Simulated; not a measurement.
# Cd₅B₃O₉F: projected density of states

Cd₅B₃O₉F in the monoclinic space group Cm, a = 8.057 Å, b = 15.966 Å, c = 3.447 Å and β = 100.1°. Calculated with the r²SCAN functional (a plane-wave cutoff of 500 eV and 4 × 4 × 6 k-points); the density of states was taken on 6 × 6 × 12 k-points. The curves are smoothed (Gaussian, σ = 0.1 eV). Zero is the top of the valence band.

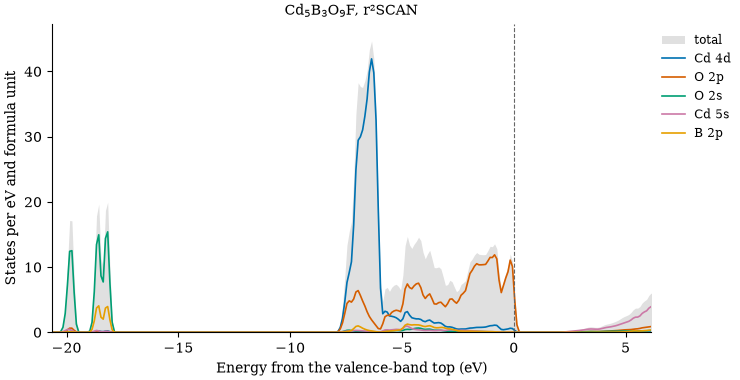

**Where in the plot is the highest peak of filled states, and what makes it?** Near −6.4 eV; almost purely Cd 4d (93 %).

**Which shell gives the states near −19.9 eV, and how many electrons per formula unit do they hold?** Mostly O 2s (72 %) with B 2s (20 %); 6 electrons.

**What are the highest filled states made of?** Nearly all O 2p (90 %), counted over the uppermost 1 eV.

**What are the lowest empty states made of?** Mainly Cd 5s (61 %) with O 2s (15 %) and O 2p (13 %), counted over 1.5 eV from the edge.

With r²SCAN, a closed shell like Cd 4d comes out too close to the valence-band top. r²SCAN as a rule gives too small a gap.

Measured cost: 3.1 min on 4 threads of Intel Xeon Platinum 8488C (Sapphire Rapids), shared host (SCF, bands and DOS, r2SCAN, Cd5B3O9F, 18 atoms, k-mesh 4×4×6, cutoff 500 eV, dense mesh 6×6×12).
